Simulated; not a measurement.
# CH₂BFN₂: one molecule under many settings, part 2 of 2

Gaussian basis; the settings change from run to run. The steps go on from the part before.

## 6. BHLYP/cc-pVTZ

Options: the search for lower states set to full.

in.yaml

```yaml
crystal:
  periodic: [false, false, false]
  atoms:
    - {symbol: N, position_ang: [-0.818689, -0.082779, 1.491552]}
    - {symbol: C, position_ang: [-0.292286, 0.037947, 0.360580]}
    - {symbol: N, position_ang: [0.879481, -0.506765, -0.214890]}
    - {symbol: B, position_ang: [0.171646, 0.321020, -1.056728]}
    - {symbol: F, position_ang: [0.176767, 0.823278, -2.262361]}
    - {symbol: H, position_ang: [-1.671966, 0.466363, 1.546366]}
    - {symbol: H, position_ang: [1.616249, -1.127063, 0.089682]}
basis:
  gaussian: {orbitals: cc-pVTZ}
hamiltonian: {xc: {name: BHLYP}}
scf: {lower_state_search: full}
```

Command:

```
$ dft run in.yaml --threads 2 --pin off --events-out ev --progress --plain --max-ram 4352MiB
```

Output:

```text
Functional definition: BHLYP
  name "BHLYP"
  cite "Becke, J. Chem. Phys. 98, 1372 (1993) doi:10.1063/1.464304"
  cite "Becke, Phys. Rev. A 38, 3098 (1988) doi:10.1103/PhysRevA.38.3098"
  cite "Lee, Yang & Parr, Phys. Rev. B 37, 785 (1988) doi:10.1103/PhysRevB.37.785"
  parameter a = 0.5
  exchange = (1 - a)*b88_x + a*exact_x
  correlation = lyp_c
1156 factors; their error is unknown
mean field evaluation 1: about -7436.4792 eV, gradient 5.5e1 eV
mean field evaluation 2: about -7436.3752 eV, gradient 5.5e1 eV
mean field evaluation 4: about -7441.9998 eV, gradient 2.7e0 eV
mean field evaluation 8: about -7442.0386 eV, gradient 3.2e-1 eV
mean field evaluation 16: about -7436.5078 eV, gradient 5.5e1 eV
mean field -7442.03871392 eV, -273.4898783415 hartree, gradient 3.6e-5 eV, S^2 0.000000; 0 other end points of the search recorded, 0 dependent functions left out
reference -7442.03886265 eV, -273.4898838071 hartree; 18, 18 occupied and 160, 160 virtual orbitals, 1156 factors
Total energy: -7442.03886265 eV, -273.4898838071 hartree
```

It took 2.2 s on 2 threads of Arm Neoverse V1, shared host; peak memory 0.26 GiB.

## 7. revPBE0/def2-mTZVP

Options: a point charge of 0.50 e beside it, D3(BJ) with three-body dispersion.

in.yaml, as its differences from that of step 6:

```diff
@@ -11,4 +11,4 @@
 basis:
-  gaussian: {orbitals: cc-pVTZ}
-hamiltonian: {xc: {name: BHLYP}}
-scf: {lower_state_search: full}
+  gaussian: {orbitals: def2-mTZVP, point_charges: [{charge: 0.50, position_ang: [4.502, -0.129, 0.988]}]}
+hamiltonian: {xc: {name: revPBE0}, dispersion: d3bjatm}
+output: {forces: true}
```

The command is unchanged.

Output:

```text
Functional definition: revPBE0
  name "revPBE0"
  cite "Zhang & Yang, Phys. Rev. Lett. 80, 890 (1998) doi:10.1103/PhysRevLett.80.890"
  cite "Adamo & Barone, J. Chem. Phys. 110, 6158 (1999) doi:10.1063/1.478522"
  cite "Perdew, Burke & Ernzerhof, Phys. Rev. Lett. 77, 3865 (1996) doi:10.1103/PhysRevLett.77.3865"
  parameter a = 0.25
  parameter kappa = 1.245
  parameter beta = 0.06672455060314922
  exchange = (1 - a)*pbe_x(kappa = kappa, mu = beta*pi^2/3) + a*exact_x
  correlation = pbe_c(beta = beta)
865 factors; their error is unknown
mean field evaluation 1: about -7434.5108 eV, gradient 6.3e1 eV
mean field evaluation 2: about -7428.6624 eV, gradient 8.0e1 eV
mean field evaluation 4: about -7441.8772 eV, gradient 4.5e0 eV
mean field evaluation 8: about -7441.9170 eV, gradient 1.1e-1 eV
mean field evaluation 16: about -7441.9310 eV, gradient 7.0e-5 eV
mean field -7441.93095696 eV, -273.4859183463 hartree, gradient 7.0e-5 eV, S^2 0.000000; 0 other end points of the search recorded, 0 dependent functions left out
the calculation of the forces begins
reference -7441.93099024 eV, -273.4859195693 hartree; 18, 18 occupied and 83, 83 virtual orbitals, 865 factors
Total energy: -7442.18127630 eV, -273.4951174123 hartree
Atom 0 at    -0.818689    -0.082779     1.491552 Å, force     0.072546    -0.034420     0.124561 eV/Å
Atom 1 at    -0.292286     0.037947     0.360580 Å, force    -0.214551     0.091562     0.081542 eV/Å
Atom 2 at     0.879481    -0.506765    -0.214890 Å, force     0.435763    -0.041900     0.006464 eV/Å
Atom 3 at     0.171646     0.321020    -1.056728 Å, force    -0.177367     0.075706    -0.185629 eV/Å
Atom 4 at     0.176767     0.823278    -2.262361 Å, force     0.021981     0.055030    -0.085680 eV/Å
Atom 5 at    -1.671966     0.466363     1.546366 Å, force    -0.113930     0.042608     0.029521 eV/Å
Atom 6 at     1.616249    -1.127063     0.089682 Å, force    -0.064783    -0.233499    -0.006139 eV/Å
Dipole moment:     0.069397     0.003149    -0.247014 e Å
```

Run time: 1.6 s. Hardware: 2 threads of Arm Neoverse V1, shared host.

Largest force 0.438 eV/Å, dipole 1.23 D.

## 8. wB97M-V/def2-TZVPD

Set apart from the defaults: charge +1, multiplicity 2, coordinates scaled by 0.92.

in.yaml

```yaml
crystal:
  periodic: [false, false, false]
  atoms:
    - {symbol: N, position_ang: [-0.753194, -0.076157, 1.372228]}
    - {symbol: C, position_ang: [-0.268903, 0.034911, 0.331734]}
    - {symbol: N, position_ang: [0.809122, -0.466224, -0.197699]}
    - {symbol: B, position_ang: [0.157914, 0.295339, -0.972190]}
    - {symbol: F, position_ang: [0.162626, 0.757416, -2.081372]}
    - {symbol: H, position_ang: [-1.538209, 0.429054, 1.422656]}
    - {symbol: H, position_ang: [1.486949, -1.036898, 0.082507]}
basis:
  gaussian: {orbitals: def2-TZVPD}
total_charge: 1
magnetization: {spin_polarized: true, initial_magnetization: 1}
hamiltonian: {xc: {name: wB97M-V}}
```

Launched as before.

Output:

```text
Functional definition: wB97M-V
  name "wB97M-V"
  cite "Mardirossian & Head-Gordon, J. Chem. Phys. 144, 214110 (2016) doi:10.1063/1.4952647"
  cite "Becke, J. Chem. Phys. 107, 8554 (1997) doi:10.1063/1.475007"
  cite "Vydrov & Van Voorhis, J. Chem. Phys. 133, 244103 (2010) doi:10.1063/1.3521275"
  # Of w^i u^j: cxij and so on, Table III.
  parameter omega = 0.3/bohr
  parameter cx = 0.15
  parameter cx01 = 1.007
  parameter cx10 = 0.259
  parameter css00 = 0.443
  parameter css04 = -1.437
  parameter css10 = -4.535
  parameter css20 = -3.390
  parameter css43 = 4.278
  parameter cos00 = 1.000
  parameter cos10 = 1.358
  parameter cos20 = 2.924
  parameter cos21 = -8.812
  parameter cos60 = -1.390
  parameter cos61 = 9.142
  parameter b = 6.0
  parameter c = 0.01
  gx(w, u) = 1 - cx + cx01*u + cx10*w
  gss(w, u) = css00 + css04*u^4 + css10*w + css20*w^2 + css43*w^4*u^3
  gos(w, u) = cos00 + cos10*w + (cos20 + cos21*u)*w^2 + (cos60 + cos61*u)*w^6
  exchange = spin_sum(e_x_unif_sr(omega)*gx(b97_w, b97_u_x)) + cx*exact_x_sr(omega) + exact_x_lr(omega)
  correlation = spin_sum(e_c_pw_mod_same_spin*gss(b97_w, b97_u_same))
      + integral(e_c_pw_mod_opposite_spin*gos(b97_w_opposite, b97_u_opposite)) + vv10(b, c)
996 factors; their error is unknown
310 factors; integrals over basis functions are off by at most 1.3e-5 eV
mean field evaluation 1: about -7424.0367 eV, gradient 5.2e1 eV
mean field evaluation 2: about -7427.4063 eV, gradient 4.2e1 eV
mean field evaluation 4: about -7432.2506 eV, gradient 1.6e0 eV
mean field evaluation 8: about -7432.2785 eV, gradient 1.9e-1 eV
mean field evaluation 16: about -7432.2862 eV, gradient 8.4e-4 eV
mean field evaluation 32: about -7432.1376 eV, gradient 1.7e0 eV
mean field -7432.28617073 eV, -273.1314789897 hartree, gradient 3.8e-5 eV, S^2 0.756051; 2 other end points of the search recorded, 0 dependent functions left out
reference -7432.28622237 eV, -273.1314808876 hartree; 18, 17 occupied and 188, 189 virtual orbitals, 996 factors
Total energy: -7432.28622237 eV, -273.1314808876 hartree
```

It took 48 s on 2 threads of Arm Neoverse V1, shared host; peak memory 0.93 GiB.

⟨S²⟩ 0.756.

## 9. SPW92/6-31++G**

in.yaml

```yaml
crystal:
  periodic: [false, false, false]
  atoms:
    - {symbol: N, position_ang: [-0.818689, -0.082779, 1.491552]}
    - {symbol: C, position_ang: [-0.292286, 0.037947, 0.360580]}
    - {symbol: N, position_ang: [0.879481, -0.506765, -0.214890]}
    - {symbol: B, position_ang: [0.171646, 0.321020, -1.056728]}
    - {symbol: F, position_ang: [0.176767, 0.823278, -2.262361]}
    - {symbol: H, position_ang: [-1.671966, 0.466363, 1.546366]}
    - {symbol: H, position_ang: [1.616249, -1.127063, 0.089682]}
basis:
  gaussian: {orbitals: "6-31++G**"}
hamiltonian: {xc: {name: SPW92}}
output: {forces: true}
```

Same command.

Output:

```text
Functional definition: SPW92
  name "SPW92"
  cite "Dirac, Proc. Camb. Phil. Soc. 26, 376 (1930) doi:10.1017/S0305004100016108"
  cite "Slater, Phys. Rev. 81, 385 (1951) doi:10.1103/PhysRev.81.385"
  cite "Perdew & Wang, Phys. Rev. B 45, 13244 (1992) doi:10.1103/PhysRevB.45.13244"
  exchange = slater_x
  correlation = pw_c
1033 factors; their error is unknown
mean field evaluation 1: about -7372.3983 eV, gradient 7.7e1 eV
mean field evaluation 2: about -7324.1406 eV, gradient 1.5e2 eV
mean field evaluation 4: about -7384.4700 eV, gradient 2.0e1 eV
mean field evaluation 8: about -7385.2327 eV, gradient 1.4e-1 eV
mean field evaluation 16: about -7385.1831 eV, gradient 5.0e-4 eV
mean field -7385.18311502 eV, -271.4004736201 hartree, gradient 3.0e-5 eV, S^2 0.000000; 0 other end points of the search recorded, 0 dependent functions left out
the calculation of the forces begins
reference -7385.18317464 eV, -271.4004758113 hartree; 18, 18 occupied and 89, 89 virtual orbitals, 1033 factors
Total energy: -7385.18317464 eV, -271.4004758113 hartree
Atom 0 at    -0.818689    -0.082779     1.491552 Å, force     0.161418    -0.346493     0.568423 eV/Å
Atom 1 at    -0.292286     0.037947     0.360580 Å, force     0.091468     0.122399    -0.439714 eV/Å
Atom 2 at     0.879481    -0.506765    -0.214890 Å, force    -0.128662     0.142367    -0.130494 eV/Å
Atom 3 at     0.171646     0.321020    -1.056728 Å, force    -0.204703     0.134215     0.004432 eV/Å
Atom 4 at     0.176767     0.823278    -2.262361 Å, force     0.052023     0.103025    -0.328265 eV/Å
Atom 5 at    -1.671966     0.466363     1.546366 Å, force    -0.494402     0.289045     0.101888 eV/Å
Atom 6 at     1.616249    -1.127063     0.089682 Å, force     0.522857    -0.444559     0.223730 eV/Å
Dipole moment:     0.186999    -0.029604    -0.227637 e Å
```

Run time: 1.1 s. Hardware: 2 threads of Arm Neoverse V1, shared host.

Largest force 0.722 eV/Å, dipole 1.42 D.

## 10. rPW86-PBE/pcseg-2

Options: density fitting with cc-pVTZ-jkfit, finite nuclei.

in.yaml, as its differences from that of step 9:

```diff
@@ -11,4 +11,4 @@
 basis:
-  gaussian: {orbitals: "6-31++G**"}
-hamiltonian: {xc: {name: SPW92}}
+  gaussian: {orbitals: pcseg-2, fitting: {mean_field: cc-pVTZ-jkfit}, nuclear_model: gaussian}
+hamiltonian: {xc: {name: rPW86-PBE}}
 output: {forces: true}
```

The command is unchanged.

Output:

```text
Functional definition: rPW86-PBE
  name "rPW86-PBE"
  cite "Murray, Lee & Langreth, J. Chem. Theory Comput. 5, 2754 (2009) doi:10.1021/ct900365q"
  cite "Perdew, Burke & Ernzerhof, Phys. Rev. Lett. 77, 3865 (1996) doi:10.1103/PhysRevLett.77.3865"
  parent pbe
  exchange = rpw86_x
  correlation = pbe_c
455 factors; integrals over basis functions are off by at most 7.5e-1 eV
mean field evaluation 1: about -7447.3361 eV, gradient 8.4e1 eV
mean field evaluation 2: about -7403.5234 eV, gradient 1.5e2 eV
mean field evaluation 4: about -7460.1323 eV, gradient 1.9e1 eV
mean field evaluation 8: about -7460.7819 eV, gradient 1.3e-1 eV
mean field evaluation 16: about -7460.7842 eV, gradient 1.7e-5 eV
mean field -7460.78424891 eV, -274.1787640463 hartree, gradient 1.7e-5 eV, S^2 0.000000; 0 other end points of the search recorded, 0 dependent functions left out
the calculation of the forces begins
reference -7460.78435644 eV, -274.1787679980 hartree; 18, 18 occupied and 160, 160 virtual orbitals, 455 factors
Total energy: -7460.78435644 eV, -274.1787679980 hartree
Atom 0 at    -0.818689    -0.082779     1.491552 Å, force    -0.219205    -0.156132     0.723374 eV/Å
Atom 1 at    -0.292286     0.037947     0.360580 Å, force    -0.169523     0.272921    -0.381200 eV/Å
Atom 2 at     0.879481    -0.506765    -0.214890 Å, force     0.560678    -0.340302    -0.081427 eV/Å
Atom 3 at     0.171646     0.321020    -1.056728 Å, force    -0.208024     0.030087     0.258283 eV/Å
Atom 4 at     0.176767     0.823278    -2.262361 Å, force     0.017917     0.278946    -0.693136 eV/Å
Atom 5 at    -1.671966     0.466363     1.546366 Å, force    -0.215334     0.107367     0.088838 eV/Å
Atom 6 at     1.616249    -1.127063     0.089682 Å, force     0.233491    -0.192887     0.085268 eV/Å
Dipole moment:     0.199143    -0.035940    -0.231997 e Å
```

It took 4.5 s on 2 threads of Arm Neoverse V1, shared host.

Largest force 0.772 eV/Å, dipole 1.48 D.

## 11. All runs side by side

```tsv
level	charge	multiplicity	geometry	functions	energy (eV)	time
SVWN5/def2-mTZVPP	0	1	relaxed	120	-7387.994	0.75 s
wB97/STO-3G	0	1	relaxed, point charge	27	-7345.021	1.1 s
revPBE0/cc-pVTZ	0	3	scaled	178	-7436.276	30 s
B97M-V/aug-cc-pVTZ	-1	2	relaxed	276	-7444.529	3 min
BHLYP/cc-pVTZ	0	1	relaxed	178	-7442.039	2.2 s
revPBE0/def2-mTZVP	0	1	relaxed, point charge	101	-7442.181	1.6 s
wB97M-V/def2-TZVPD	1	2	scaled	206	-7432.286	48 s
SPW92/6-31++G**	0	1	relaxed	107	-7385.183	1.1 s
rPW86-PBE/pcseg-2	0	1	relaxed	178	-7460.784	4.5 s
```

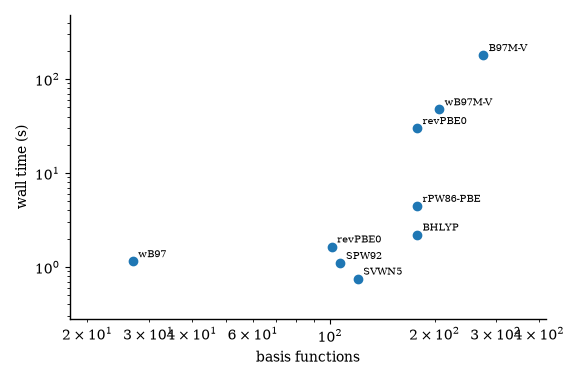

Wall time against the number of basis functions (shared host).

## 12. Outcome

What follows sums up all 2 parts.

```
                                         quantity                      value
                                             runs                          9
                                         quickest  SVWN5/def2-mTZVPP, 0.75 s
                                          slowest  B97M-V/aug-cc-pVTZ, 3 min
spread of total energies, same state and geometry                    75.6 eV
                  dipole, same state and geometry             1.42 to 1.48 D
```

Run time spans a factor of 239, from SVWN5/def2-mTZVPP to B97M-V/aug-cc-pVTZ. The jobs differ in tasks and options as well as level. The totals spread over 76 eV; they can't be compared across methods or bases. At the PBE0-D4/def2-TZVP geometry and in the same state, runs without warnings or point charges leave forces up to 0.77 eV/Å (rPW86-PBE/pcseg-2). At that geometry and state the dipole changes by 4 % between the lowest and highest value.
